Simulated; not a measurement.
# The substitutional impurity I_Cl in NaCl (Fm-3m) at charge −1, part 2 of 2

Wanted: the geometry of I_Cl at charge −1 in NaCl (Fm-3m), and the states that it brings. We take a cell of 54 host atoms with 1 Cl taken out and 1 I put in.

Plane-wave PAW DFT, PBEsol; relaxation and single points of a defect supercell at fixed charge in a uniform background.

So far: Starting point; Geometry, PBEsol.

**3. Levels and charges at this geometry**

Level of this step: plane-wave PAW DFT, PBEsol; single point of a charged defect supercell on the structure relaxed with PBEsol; PAW set soft_1.

Defect states can disperse in a cell of this size, so the energy is taken again at a 2×2×2 shifted mesh, on the relaxed structure. This run also reports how far each state near the gap is spread, and the spin density at the nuclei.

The sampling is now a 2×2×2 shifted mesh.

File qm1_M1.point/input.yaml:

```yaml
crystal:
  checkpoint: "../qm1_M1.relax.run"
  host: checkpoint
total_charge: -1
basis:
  ecutwfc: 420
  xc_grid: 2
hamiltonian:
  xc: pbesol
  pseudopotentials: { kind: paw, paw: { folder: soft_1 }, xc_functional: pbe }
kpoints:
  mp_grid: { grid: [2, 2, 2], shift: [0.5, 0.5, 0.5] }
magnetization:
  spin_polarized: true
  initial_magnetization: 1
  spin_locking: { lock_magnetization: hard }
scf:
  occupations: { method: fermi_dirac, width: 0.01 }
  max_iter: 80
output:
  forces: true
  eigenvalues: true
  charged_corrections:
    epsilon: 2.56
    static_epsilon: 6.02
    defect_position: [0.5, 0.5, 0.5]
  eigenstates: { localisation: true }
  populations: true
  efg: {}
  band_densities: [{ bands: [v1, v1] }, { bands: [c1, c1] }]
  write_density: true
  write_potential: true
  volumetric_format: npy
checkpoint:
  read: "../qm1_M1.relax.run"
  write: "../qm1_M1.point.run"
  compress: false
  write_wavefunctions: false
  write_every: 100000
```

Launch:

```console
$ dft run input.yaml --threads 4 --pin off --max-ram 7536MiB --backend cpu --events-out ev --progress --plain --runs-dir out
```

Numbers of over 12 decimals in the logs are rounded to 6 here.

The program printed:

```text
[...]
crystal.checkpoint: the structure is that of <dir>, a `relax` run, at its step 4: its result, under pbesol at a charge of -1 e; 54 atoms read, 0 with a starting moment; crystal.structure_sha256 for this input is
I: output.efg is read without spin–orbit coupling, which moves field gradients at and beside such atoms by some per cent and up to a factor of two; PAW files take it under magnetization.noncollinear and magnetization.spin_orbit
[...]
Crystal: 54 atoms, lattice volume = 1186.628 Å³
Basis set: ecut = 420 eV, 23289 PW (Γ), exchange–correlation on 160×160×160 points (8 copies of the dense FFT grid, shifted against one another)
Bands: 276, of which v1, the nominal top of the filled ones, is band 222 counted from 1 (221 counted from 0)
Symmetry: 1 space group operations
[...]
k-points: 4 of 8 (time reversal used)
[...]
Stability of the state it starts from, as read at its close in the collinear treatment: not read negative (Ritz values of 1 − χ₀K, real part plus size of imaginary part, from 1.0 to 1.3, by its mixing steps under no symmetry); [...]
Starting moments: Σ|m| = 1 μB on 54 of 54 sites; this step starts from the density that it was given
[...]
iter 1 solved again at ethr=2.01e-7 eV; its pass at ethr=3.10e-3 eV (dr2=8.88e-4 eV) is discarded
SCF iter   1: F=—  HF=-74950.869572 eV  |F-HF|=—  |Δ(HF+E_count)|=         —  Δρ=1.88e-4 (↑1.26e-4 ↓1.88e-4)  dr2=1.58e-3  dr2_m=8.89e-5  M=1.000 μB ∫|m|=1.016 μB  β_m=0.30  ethr=2.01e-7  ⟨swp⟩=9.0  Hψ=17803  notcnv=0  defer=83
eigensolver tolerance schedule calibrated: the retry pair's looser diagonalisation under-reported the residual by θ = 0.44 (0.10/decade); [...]
[...]
SCF iter   2: F=—  HF=-74950.869406 eV  |F-HF|=—  |Δ(HF+E_count)|=   1.67e-4  Δρ=1.27e-4 (↑8.16e-5 ↓1.27e-4)  dr2=6.43e-4  dr2_m=5.14e-5  M=1.000 μB ∫|m|=1.015 μB  β_m=0.56  ethr=2.01e-7  ⟨swp⟩=3.4  Hψ=3193  notcnv=0  defer=31
[...]
SCF iter   6: F=-74950.870295 eV  HF=-74950.870295 eV  |F-HF|=1.89e-10  |Δ(HF+E_count)|=   2.82e-8  Δρ=3.59e-7 (↑3.59e-7 ↓3.57e-7)  dr2=4.09e-9  dr2_m=2.80e-10  M=1.000 μB ∫|m|=1.015 μB  ethr=8.00e-12  ⟨swp⟩=8.5  Hψ=11861  notcnv=0
SCF 1 converged in 6 iterations: F = -74950.870295 eV  dr2 = 4.09e-9
[...]
SCF converged after 6 iterations
[...]
Magnetization: 1.0000 μB (222.0000 up, 221.0000 down)
Absolute magnetization: 1.0149 μB (∫|ρ↑−ρ↓|, with the PAW one-centre terms)
[...]
Per-site moments (μB) at R_I (Å): [(0.00643542, 1.133720), (0.00472586, 1.154438), (0.00759674, 1.145943), [... 51 left out ...]
Free energy (F): -74950.870295 eV
[...]
Internal energy: -74950.870295 eV  (E = F + TS)
E sigma→0 (E₀):  -74950.870295 eV
Fermi energy:    6.863317 (↑ 7.324768, ↓ 4.264799) eV
[...]
--- Forces (eV/Å), atoms counted from 1 ---
  atom   1  Na    -0.00044339     0.00032403     0.00008300
  atom   2  Cl     0.00066451     0.00109069     0.00108651
  [... 21 atoms left out ...]
  atom  24  Cl    -0.00006091    -0.00485351     0.00352322
  [... 3 atoms left out ...]
  atom  28  I     -0.00122592     0.00065204    -0.00052709
  atom  29  Na     0.00113216     0.00090342    -0.00388916
  atom  30  Cl    -0.00172788    -0.00236159     0.00012979
  [... 2 atoms left out ...]
  atom  33  Na    -0.00041770    -0.00305185     0.00057259
  [... 1 atom left out ...]
  atom  35  Na     0.00325106    -0.00003455    -0.00169815
  [... 9 atoms left out ...]
  atom  45  Na    -0.00380662    -0.00023853     0.00003255
  atom  46  Cl     0.00044270    -0.00193398    -0.00184930
  atom  47  Na    -0.00073561     0.00323035    -0.00026405
  [... 3 atoms left out ...]
  atom  51  Na     0.00074874    -0.00242523     0.00351583
  [... 3 atoms left out ...]
  max |Σ_I F_I| component: 1.20e-6 eV/Å
--- PAW observables at the nuclei: V_zz in 10²¹ V/m², potentials from the cell's mean, atoms counted from 1 ---
  [... 46 lines on atoms farther from the defect left out ...]
  atom  24  Cl V_zz =    -0.879286   η = 0.7770   by run symmetry: allowed
            electrostatic potential = -1772.868905 V   contact ρ = 24196.560343 e/Å³   contact ρ_s (e/Å³): all electrons +0.779964, valence +0.784968
  [... 6 lines on atoms farther from the defect left out ...]
  atom  28  I  V_zz =    +0.287917   η = 0.0352   by run symmetry: allowed
[...]
atom  29  Na V_zz =    -0.347897   η = 0.0250   by run symmetry: allowed
[...]
atom  30  Cl V_zz =    -0.820557   η = 0.7282   by run symmetry: allowed
[...]
atom  33  Na V_zz =    -0.348105   η = 0.0218   by run symmetry: allowed
[...]
atom  35  Na V_zz =    -0.350030   η = 0.0224   by run symmetry: allowed
[...]
atom  45  Na V_zz =    -0.347620   η = 0.0234   by run symmetry: allowed
[...]
atom  46  Cl V_zz =    -0.818307   η = 0.7264   by run symmetry: allowed
[...]
atom  47  Na V_zz =    -0.346972   η = 0.0233   by run symmetry: allowed
[...]
atom  51  Na V_zz =    -0.349903   η = 0.0224   by run symmetry: allowed
[...]
--- Charged-cell corrections in eV (Makov–Payne, q = -1.000 e, ε = 2.560 of the electrons, 6.020 with the ions) ---
[...]
E_corr1          = +0.767273  (monopole, q²α_M/2εL)
  F Makov-Payne    = n/a  (the rows are of the electrons' constant alone; dft place-levels tells what screens the charge)
[...]
--- Band table (eV; the first three rows and the last of 8) ---
[...]
[... further k-points left out ...]
--- Löwdin populations: 54 sites ---
  site symbol       q [e]    m [muB]
     0     Na      8.3453     0.0279
     1     Cl      7.6556     0.0089
  [... 21 atoms left out ...]
    23     Cl      7.6564     0.0082
  [... 3 atoms left out ...]
    27      I     17.5445     0.0112
    28     Na      8.3512     0.0220
    29     Cl      7.6565     0.0082
  [... 2 atoms left out ...]
    32     Na      8.3512     0.0220
  [... 1 atom left out ...]
    34     Na      8.3512     0.0220
  [... 9 atoms left out ...]
    44     Na      8.3512     0.0220
    45     Cl      7.6565     0.0083
    46     Na      8.3512     0.0220
  [... 3 atoms left out ...]
    50     Na      8.3512     0.0220
  [... 3 atoms left out ...]
  spilling = 0.002469 (of n_electrons = 443.000000)
--- Band densities, each state counted as filled ---
  window                                       electrons  max residual (eV)  cut levels
  bands: [v1, v1]                    1.000000 + 1.000000             2.3e-4           0
  bands: [c1, c1]                    1.000000 + 1.000000             2.4e-4           0
```

Wall time 3.1 min (4 threads of Arm Neoverse V2, shared host); peak memory 6 GiB.

Under PBEsol at a 2×2×2 shifted mesh the largest force component on this structure is 0.00 eV/Å.

States next to the filling edge at the first k-point, on the run's own zero (eigenstates.tsv). The participation number counts the atoms that a state is spread over, of 54; bands count from 0.

| spin | band | energy (eV) | occupation | participation | largest share on | share |
| --- | --- | --- | --- | --- | --- | --- |
| down | 215 | 1.156 | 1.00 | 20.5 | Cl2 | 0.09 |
| down | 216 | 1.248 | 1.00 | 26.3 | Cl52 | 0.05 |
| down | 217 | 1.248 | 1.00 | 26.3 | Cl20 | 0.05 |
| down | 218 | 1.829 | 1.00 | 2.6 | I28 | 0.61 |
| down | 219 | 1.906 | 1.00 | 2.9 | I28 | 0.58 |
| down | 220 | 1.906 | 1.00 | 2.9 | I28 | 0.58 |
| down | 221 | 6.616 | 0.00 | 53.1 | Na27 | 0.02 |
| down | 222 | 7.844 | 0.00 | 53.6 | Cl2 | 0.02 |
| down | 223 | 8.287 | 0.00 | 50.4 | Cl24 | 0.03 |
| down | 224 | 8.287 | 0.00 | 50.4 | Cl12 | 0.03 |
| down | 225 | 8.302 | 0.00 | 51.0 | Cl22 | 0.03 |
| up | 216 | 1.240 | 1.00 | 26.3 | Cl52 | 0.05 |
| up | 217 | 1.241 | 1.00 | 26.3 | Cl20 | 0.05 |
| up | 218 | 1.823 | 1.00 | 2.6 | I28 | 0.61 |
| up | 219 | 1.899 | 1.00 | 2.9 | I28 | 0.57 |
| up | 220 | 1.900 | 1.00 | 2.9 | I28 | 0.57 |
| up | 221 | 6.547 | 1.00 | 53.1 | Na27 | 0.02 |
| up | 222 | 7.779 | 0.00 | 53.6 | Cl2 | 0.02 |
| up | 223 | 8.221 | 0.00 | 50.5 | Cl24 | 0.03 |
| up | 224 | 8.221 | 0.00 | 50.5 | Cl12 | 0.03 |
| up | 225 | 8.234 | 0.00 | 51.2 | Cl22 | 0.03 |
| up | 226 | 8.338 | 0.00 | 43.7 | Cl2 | 0.04 |

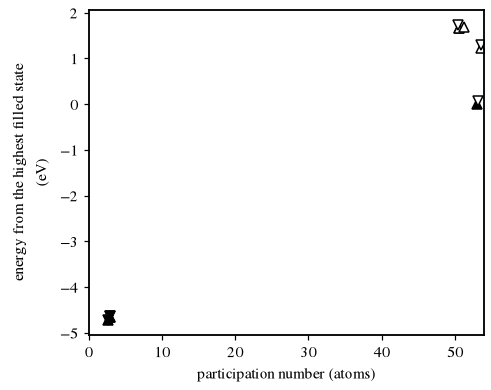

States next to the filling edge at the first k-point: energy against spread. Filled marks are occupied, open marks empty; triangles up and down are the spins.

Löwdin populations of the atoms near the centre, and their excess over far atoms of the same element, which can also hold differences between inequivalent host sites (the log counts sites from 0):

| atom | distance from the centre (Å) | electrons | excess |
| --- | --- | --- | --- |
| I28 | 0.01 | 17.545 | - |
| Na47 | 2.97 | 8.351 | 0.007 |
| Na35 | 2.98 | 8.351 | 0.007 |
| Na29 | 2.98 | 8.351 | 0.007 |
| Na51 | 2.98 | 8.351 | 0.007 |
| Na45 | 2.98 | 8.351 | 0.007 |
| Na33 | 2.99 | 8.351 | 0.007 |
| Cl30 | 3.98 | 7.657 | 0.002 |

The atoms' spheres hold 0.31 of the 1 μB, none over 0.01 μB.

Isotropic hyperfine couplings from the contact spin densities (Fermi contact term with core polarisation, no dipolar part), the largest:

| atom | isotope | distance from the centre (Å) | contact spin density (e/Å³) | A (MHz) |
| --- | --- | --- | --- | --- |
| I28 | 127I | 0.01 | 2.32 | 309.3 |
| Cl50 | 35Cl | 5.65 | 0.917 | 59.6 |
| Cl6 | 35Cl | 5.65 | 0.917 | 59.6 |
| Cl18 | 35Cl | 5.65 | 0.917 | 59.6 |
| Cl14 | 35Cl | 5.66 | 0.917 | 59.6 |
| Cl38 | 35Cl | 5.66 | 0.917 | 59.6 |
| Cl42 | 35Cl | 5.64 | 0.917 | 59.6 |
| Cl54 | 35Cl | 6.85 | 0.898 | 58.3 |
| Cl2 | 35Cl | 6.85 | 0.898 | 58.3 |
| Cl52 | 35Cl | 6.86 | 0.878 | 57.0 |

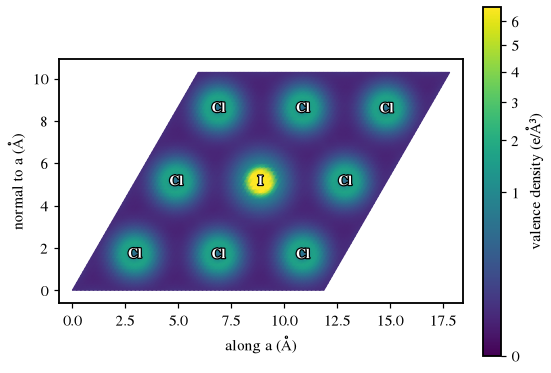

Valence density in the ac plane at fractional y = 0.500, through the centre, with atoms of Cl and I within 0.45 Å of it. It is the smooth field of the valence electrons, not physical close to the nuclei. The colour scale is stretched toward low values.

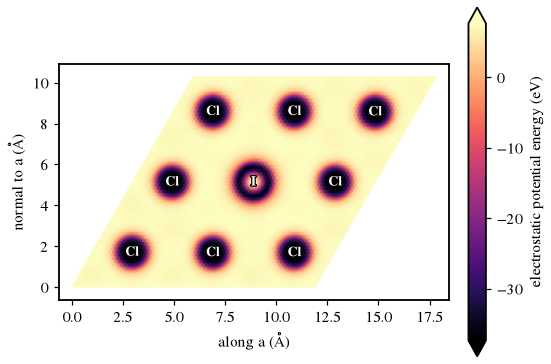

Electrostatic potential energy in the ac plane at fractional y = 0.500, through the centre, with atoms of Cl and I within 0.45 Å of it. With pseudopotentials it is smooth inside the atoms' cores, unlike the true potential.

**4. A variation**

The first relaxation is repeated from another random start, with a change in its input.

File qm1_M1.try0/input.yaml:

```yaml
crystal:
  lattice:
    - [0.0, 2.80096063, 2.80096063]
    - [2.80096063, 0.0, 2.80096063]
    - [2.80096063, 2.80096063, 0.0]
  atoms:
    - { symbol: Na, position: [0.0, 0.0, 0.0] }
    - { symbol: Cl, position: [0.5, 0.5, 0.5] }
  supercell: [3, 3, 3]
  defects: [{ substitution: { at: 27, symbol: I } }]
total_charge: -1
basis:
  ecutwfc: 420
  xc_grid: 2
hamiltonian:
  xc: pbesol
  pseudopotentials: { kind: paw, paw: { folder: soft_1 }, xc_functional: pbe }
kpoints:
  mp_grid: { grid: [1, 1, 1], shift: [0.25, 0.25, 0.25] }
magnetization:
  spin_polarized: true
  initial_magnetization: 1
  spin_locking: { lock_magnetization: hard }
scf:
  occupations: { method: fixed }
  max_iter: 80
output:
  forces: true
  charged_corrections:
    epsilon: 2.56
    static_epsilon: 6.02
    defect_position: [0.5, 0.5, 0.5]
relax:
  f_tol: 0.1
  max_steps: 40
  random_displacement: { amplitude: 0.05, seed: 3186 }
```

The program printed:

```text
[...]
Crystal: 54 atoms, lattice volume = 1186.628 Å³
Basis set: ecut = 420 eV, 23289 PW (Γ), exchange–correlation on 160×160×160 points (8 copies of the dense FFT grid, shifted against one another)
Bands: 276, of which v1, the nominal top of the filled ones, is band 222 counted from 1 (221 counted from 0)
Symmetry: 1 space group operations
k-points: 1
[...]
Starting moments: Σ|m| = 1 μB on 54 of 54 sites
[...]
SCF iter   1: F=—  HF=-74975.191915 eV  |F-HF|=—  |Δ(HF+E_count)|=         —  Δρ=3.61e-2 (↑3.40e-2 ↓3.61e-2)  dr2=5.04e1  dr2_m=1.69e-2  M=1.000 μB ∫|m|=1.000 μB  β_m=0.30  ethr=3.10e-3  ⟨swp⟩=6.0  Hψ=1524  notcnv=0  defer=102
[...]
SCF iter   8: F=-74950.483178 eV  HF=-74950.483178 eV  |F-HF|=4.90e-8  |Δ(HF+E_count)|=   1.50e-5  Δρ=4.00e-6 (↑4.00e-6 ↓4.00e-6)  dr2=4.79e-7  dr2_m=4.59e-11  M=1.000 μB ∫|m|=1.035 μB  ethr=1.71e-9  ⟨swp⟩=3.0  Hψ=1166  notcnv=0
SCF 1 converged in 8 iterations: F = -74950.483178 eV  dr2 = 4.79e-7
[...]
relax step   1: F+E_penalty+E_count = -74950.48317773 eV  Δ(F+E_penalty+E_count) = +0.000e0 eV  max|allowed force component| = 9.781e-1 eV/Å  Δτ_max = 0.0000 Å  (8 SCF iters, dr2 threshold 1.00e-4 eV, accepted)
[...]
relax step   2: F+E_penalty+E_count = -74950.92153829 eV  Δ(F+E_penalty+E_count) = -4.384e-1 eV  max|allowed force component| = 1.092e-1 eV/Å  Δτ_max = 0.1991 Å  (5 SCF iters, dr2 threshold 5.98e-5 eV, accepted)
[...]
[... 1 atom left out ...]
  atom  32  Cl    -0.00188571     0.01371852    -0.01114418
  atom  33  Na     0.00016463    -0.01253750    -0.00225554
  [... 1 atom left out ...]
  atom  35  Na     0.01648540    -0.00166876     0.00144992
  [... 9 atoms left out ...]
  atom  45  Na    -0.00934983    -0.00312212    -0.00034590
  [... 1 atom left out ...]
  atom  47  Na     0.00091399     0.00666238     0.00237962
  [... 3 atoms left out ...]
  atom  51  Na    -0.00007383    -0.00170352     0.00533733
  [... 3 atoms left out ...]
  max |Σ_I F_I| component: 4.57e-5 eV/Å
--- Charged-cell corrections in eV (Makov–Payne, q = -1.000 e, ε = 6.020) ---
[...]
E_corr1          = +0.326282  (monopole, q²α_M/2εL)
[...]
--- Band table (eV) ---
[...]
--- Relaxed structure (3 steps of the walk, 3 accepted, 0 SCFs on fresh bases) ---
  F+E_penalty+E_count = -74950.96815253 eV   max|allowed force component| = 1.808e-2 eV/Å
  atoms:
    - { symbol: Na, position: [0.000817, -0.000243, -0.000328] }
    - { symbol: Cl, position: [0.166910, 0.166187, 0.166016] }
    [... 9 atoms left out ...]
    - { symbol: Cl, position: [0.164404, 0.499616, 0.835826] }
    [... 15 atoms left out ...]
    - { symbol: I, position: [0.500741, 0.499520, 0.499776] }
    - { symbol: Na, position: [0.323220, 0.322298, 0.676999] }
    - { symbol: Cl, position: [0.500556, 0.499450, 0.835719] }
    [... 1 atom left out ...]
    - { symbol: Cl, position: [0.500410, 0.835703, 0.163871] }
    - { symbol: Na, position: [0.323288, 0.676884, 0.322735] }
    [... 1 atom left out ...]
    - { symbol: Na, position: [0.323256, 0.676499, 0.677051] }
    [... 9 atoms left out ...]
    - { symbol: Na, position: [0.677960, 0.322309, 0.322518] }
    [... 1 atom left out ...]
    - { symbol: Na, position: [0.678117, 0.322001, 0.677055] }
    [... 3 atoms left out ...]
    - { symbol: Na, position: [0.678089, 0.676990, 0.322208] }
    [... 3 atoms left out ...]
[key lines of the parts left out:]
SCF converged after 7 iterations
Magnetization: 1.0000 μB (222.0000 up, 221.0000 down)
Free energy (F): -74950.968153 eV
Fermi energy:    6.550895 (↑ 6.550895, ↓ 1.908677) eV
```

It took 68 s on 4 threads; peak memory 3.2 GiB.

What was changed: loose forces. The energy moves by 1.1 meV alone, so this change doesn't matter here.

From the caveats of place-levels on the PBEsol run of this state at a 2×2×2 shifted mesh, each cut to its opening words:

- charge −1 (1 μB): it parts from the run at its places by a charge that spreads by about 3.8 Å along one vector (1.7 Å or more is wide), by its potential at epsilon 2.56, taken [...]
- charge −1 (1 μB): a band-filling correction moves a carrier to the host's band edge, which changes its energy by -0.830 eV
- charge −1 (1 μB): its alignment with the host at atomic sites is doubtful: the cell is too small to show whether the defect's potential has decayed: take a larger one
- charge −1 (1 μB): its moments are held at its close (magnetization.spin_locking), by a field of 0.247 eV a Bohr magneton, and its energy and levels are of the state that this [...]

**5. Summary of results**

```yaml
charge: −1
total_moment: 1.00 μB, locked in the input
energy_gained_in_the_first_finished_relaxation_of_this_state_as_set_up: 0.50 eV, from the randomly displaced start
largest_displacement_from_the_ideal_sites: 0.18 Å
neighbours_of_i28: Na 2.98, Na 2.98, Na 2.98, Na 2.98, Na 2.98, Na 2.98 Å
move_of_i28_off_its_site: 0.00 Å
states_at_the_filling_edge: highest filled above lowest empty
```

What this shows: At charge −1 the cell relaxes by 0.50 eV from its start (a figure that depends in part on that start) in its first finished relaxation; after the last one (PBEsol) atoms stand up to 0.18 Å from the ideal sites. place-levels (PBEsol) holds charge −1 at 1 μB, and puts (0/−1) at 5.06 eV (with band filling) above the valence top, with a gap of 5.01 eV. The energy fell by 0.499 eV from the randomly displaced start; against the sites as typed, Na35 ends farthest off, by 0.18 Å, once the mean shift is taken out. Against a neutral run at the same places, place-levels reads the difference in charge as wide (3.77 Å where it is widest against the cell, wide from 1.68 Å); the carrier so read can be that of either run. Under PBEsol at a 2×2×2 shifted mesh, the highest filled level lies above the lowest empty one, over k-points or spin channels, under a smearing of 0.01 eV. Under PBEsol at a 2×2×2 shifted mesh, the place-levels run that reads this state adds a band-filling term of -0.83 eV, which it does where it finds carriers beyond a band edge of the host. Under PBEsol the spin or a carrier reads as spread out; as far as it is, those hyperfine couplings shrink as the cell grows and aren't those of a centre alone. Limits: PBEsol makes the gap too small and tends to spread out bound carriers; spin–orbit coupling, which can matter with heavy atoms, is left out.

[Logs are printed without paths, hosts, clocks, repeated set-up lines and the standing remarks that a program may print on its own settings, such as how far it seeks lower states.]

[Hosts, paths, dates, database ids (printed as entryN), source tags and the programs' standing remarks are cut or masked in the printed files.]

[A defect's name tells the site on which it was built; relaxed atoms can leave that site.]

[For some hosts the program warned that the k-mesh of the response run may be too coarse for force constants and the static dielectric constant; such warnings are not shown here.]
